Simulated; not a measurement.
# C2H7GeIn: trial inputs and their diagnosis

Aim: try 3 inputs for C2H7GeIn as typed, read how each ends, and find what has to change.

Computed with an electronic-structure code, Gaussian basis. Level: the settings change from run to run.

## Step 1: The relaxed structure

The geometry comes from an earlier relaxation with PBE0-D4 in a triple-zeta def2 set; it is a stationary point, not always the lowest conformer. In takes a core potential in def2 sets; no spin-orbit term is included.

11 atoms, charge 0, spin multiplicity 1.

Atoms are counted from 1 here; the program's logs count them from 0.

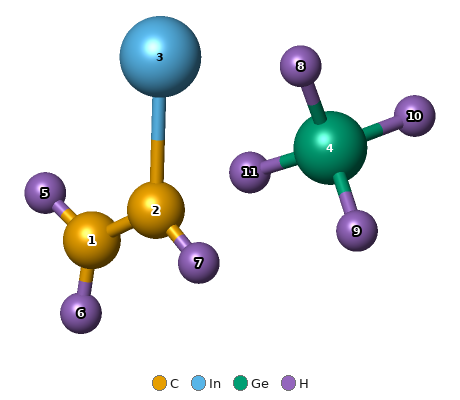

The geometry (carbon amber, indium blue, germanium teal, hydrogen purple); atoms are numbered from 1 in the order of the file.

## Step 2: Input 1

The input, in.yaml:

```yaml
crystal:
  periodic: [false, false, false]
  atoms:
    - {symbol: C, position_ang: [-1.652639, 1.167899, -0.584708]}
    - {symbol: C, position_ang: [-0.412768, 1.389993, -0.430877]}
    - {symbol: In, position_ang: [0.828296, 0.381017, -2.352875]}
    - {symbol: Ge, position_ang: [1.408815, -1.793943, 0.608667]}
    - {symbol: H, position_ang: [-2.248826, 0.436493, -1.252795]}
    - {symbol: H, position_ang: [-2.470165, 1.356790, 0.264720]}
    - {symbol: H, position_ang: [-0.022522, 1.661775, 0.172946]}
    - {symbol: H, position_ang: [1.793500, -1.148446, -0.287535]}
    - {symbol: H, position_ang: [1.460268, -0.056676, 1.608642]}
    - {symbol: H, position_ang: [2.089555, -2.492385, 1.416593]}
    - {symbol: H, position_ang: [-0.146747, -1.826266, 0.857715]}
basis:
  gaussian: {orbitals: def2-mTZVPP}
magnetization: {spin_polarized: true, initial_magnetization: 2}
hamiltonian: {xc: {name: wPBEh}}
scf: {lower_state_search: light}
smearing: {width: 0.1}
```

Launch:

```
$ dft run in.yaml --threads 4 --pin off --events-out ev --progress --plain --max-ram 10444MiB
```

Standard output:

```text
Error: YAML parse error: error: line 20 column 1: unknown field `smearing`, expected one of crystal, accuracy, basis, kpoints, hamiltonian, magnetization, projection, total_charge, correlation, batch, efield, external_charges, scf, relax, neb, saddle, md, ramp, phonons, dielectric, real_time, elastic, magnetic_configurations, gw, evaluate, workflow, output, checkpoint, execution
  --> <input>:20:1
   |
18 | hamiltonian: {xc: {name: wPBEh}}
19 | scf: {lower_state_search: light}
20 | smearing: {width: 0.1}
   | ^ unknown field `smearing`, expected one of crystal, accuracy, basis, kpoints, hamiltonian, magnetization, projection, total_charge, correlation, batch, efield, external_charges, scf, relax, neb, saddle, md, ramp, phonons, dielectric, real_time, elastic, magnetic_configurations, gw, evaluate, workflow, output, checkpoint, execution
```

It took 0.05 s on 4 threads of Arm Neoverse N1, shared host.

**Diagnosis.** The program refused the input. The input holds a key that doesn't belong there. It also asks for charge 0 and multiplicity 3, another species or state than the molecule above. Its coordinates are also moved off the relaxed structure (shortest distance 0.77 Å, against 1.09 Å), and have to be restored too. Cure: remove the key, or spell it as the input reference has it, and set charge and spin to those of the species named.

## Step 3: Input 2

The input, in.yaml:

```yaml
crystal:
  periodic: [false, false, false]
  atoms:
    - {symbol: C, position_ang: [-0.996207, 0.639622, -0.325826]}
    - {symbol: C, position_ang: [-0.232925, 0.851068, -0.398685]}
    - {symbol: In, position_ang: [0.375483, 0.325267, -1.475603]}
    - {symbol: Ge, position_ang: [0.819835, -0.979221, 0.616627]}
    - {symbol: H, position_ang: [-1.306690, 0.252548, -0.784247]}
    - {symbol: H, position_ang: [-1.592796, 1.012598, 0.245829]}
    - {symbol: H, position_ang: [0.020202, 1.492379, 0.033414]}
    - {symbol: H, position_ang: [1.113049, -0.724296, -0.417082]}
    - {symbol: H, position_ang: [0.831517, -0.062192, 0.986348]}
    - {symbol: H, position_ang: [1.441475, -1.752449, 1.033454]}
    - {symbol: H, position_ang: [-0.209135, -1.277028, 0.647973]}
basis:
  gaussian: {orbitals: def2-mTZVPP}
magnetization: {spin_polarized: true, initial_magnetization: 0}
hamiltonian: {xc: {name: revPBE}}
output: {forces: true}
```

Same command.

Standard output, shortened:

```text
Functional definition: revPBE
  name "revPBE"
  cite "Zhang & Yang, Phys. Rev. Lett. 80, 890 (1998) doi:10.1103/PhysRevLett.80.890"
  cite "Perdew, Burke & Ernzerhof, Phys. Rev. Lett. 77, 3865 (1996) doi:10.1103/PhysRevLett.77.3865"
[...]
1481 factors; their error is unknown
[...]
mean field -63796.65697677 eV, -2344.4839009690 hartree, gradient 1.3e-5 eV, S^2 0.000000; 2 other end points of the search recorded, 0 dependent functions left out
[...]
reference -63796.65704369 eV, -2344.4839034285 hartree; 36, 36 occupied and 109, 109 virtual orbitals, 1481 factors
Total energy: -63796.65704369 eV, -2344.4839034285 hartree
Atom 0 at    -0.996207     0.639622    -0.325826 Å, force  -134.640155   -18.156843    44.559892 eV/Å
Atom 1 at    -0.232925     0.851068    -0.398685 Å, force   126.667062    61.182013    26.557658 eV/Å
Atom 2 at     0.375483     0.325267    -1.475603 Å, force    33.756757   -23.862424   -63.174287 eV/Å
Atom 3 at     0.819835    -0.979221     0.616627 Å, force     5.154932   -17.081342    -0.570062 eV/Å
Atom 4 at    -1.306690     0.252548    -0.784247 Å, force   -29.195720   -32.358006   -34.389814 eV/Å
Atom 5 at    -1.592796     1.012598     0.245829 Å, force    -8.867446     3.899470     7.246682 eV/Å
Atom 6 at     0.020202     1.492379     0.033414 Å, force     8.029123    16.215866    12.260887 eV/Å
Atom 7 at     1.113049    -0.724296    -0.417082 Å, force     7.112557     1.408672   -17.594855 eV/Å
Atom 8 at     0.831517    -0.062192     0.986348 Å, force     1.248471    33.278207    15.222803 eV/Å
Atom 9 at     1.441475    -1.752449     1.033454 Å, force    14.191397   -17.289560     9.431758 eV/Å
Atom 10 at    -0.209135    -1.277028     0.647973 Å, force   -23.456977    -7.236051     0.449337 eV/Å
Dipole moment:    -0.061053     0.325290     1.070884 e Å
```

Wall time 7.5 s (4 threads of Arm Neoverse N1, shared host).

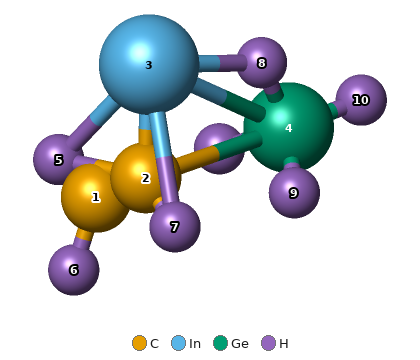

The geometry of this input.

**Diagnosis.** The run converged, but a converged run isn't a right one. The geometry is squeezed well below its size. The shortest distance is 0.68 Å (C1–H5), against 1.09 Å in the relaxed molecule. Its energy is no property of the relaxed molecule. Cure: use the relaxed coordinates.

## Step 4: Input 3

The input, in.yaml:

```yaml
crystal:
  periodic: [true, true, true]
  atoms:
    - {symbol: C, position_ang: [-1.660344, 1.066037, -0.465466]}
    - {symbol: C, position_ang: [-0.388208, 1.418447, -0.664475]}
    - {symbol: In, position_ang: [0.625806, 0.542112, -2.459339]}
    - {symbol: Ge, position_ang: [1.171193, -1.398887, 0.880895]}
    - {symbol: H, position_ang: [-2.177816, 0.360783, -1.120353]}
    - {symbol: H, position_ang: [-2.275422, 1.446569, 0.351184]}
    - {symbol: H, position_ang: [0.033670, 2.131969, 0.047735]}
    - {symbol: H, position_ang: [1.590071, -1.207160, -0.595832]}
    - {symbol: H, position_ang: [1.385862, -0.088846, 1.643914]}
    - {symbol: H, position_ang: [2.059250, -2.503498, 1.476362]}
    - {symbol: H, position_ang: [-0.298764, -1.824326, 0.925676]}
basis:
  gaussian: {orbitals: def2-TZVPP}
hamiltonian: {xc: {name: r2SCAN}, dispersion: d3bjatm}
accuracy: high
scf: {lower_state_search: light}
output: {forces: true}
```

Launched as before.

Standard output:

```text
Error: YAML parse error: error: line 2 column 3: crystal: missing field `lattice` (a structure is typed as `lattice` and `atoms`, a molecule's as `atoms` in Å alone, or read from a run's directory, `checkpoint`)
 --> <input>:2:3
  |
1 | crystal:
2 |   periodic: [true, true, true]
  |   ^ crystal: missing field `lattice` (a structure is typed as `lattice` and `atoms`, a molecule's as `atoms` in Å alone, or read from a run's directory, `checkpoint`)
3 |   atoms:
4 |     - {symbol: C, position_ang: [-1.660344, 1.066037, -0.465466]}
  |
```

It took 0.05 s on 4 threads of Arm Neoverse N1, shared host.

**Diagnosis.** Refused before any calculation. The molecule is marked periodic without a cell. Cure: set periodic to false, or give a lattice.

## Step 5: Summary

| input | level | ended | cause | time |
| --- | --- | --- | --- | --- |
| 1 | wPBEh/def2-mTZVPP | refused | the input holds a key that doesn't belong there | 0.05 s |
| 2 | revPBE/def2-mTZVPP | converged | the geometry is squeezed well below its size | 7.5 s |
| 3 | r2SCAN/def2-TZVPP | refused | the molecule is marked periodic without a cell | 0.05 s |

**Reading.** 2 refused, 1 converged. A refusal costs next to no computing time. The dangerous case is the input that converges on a wrong geometry, charge, spin, basis or grid: often only a look at the input shows it.
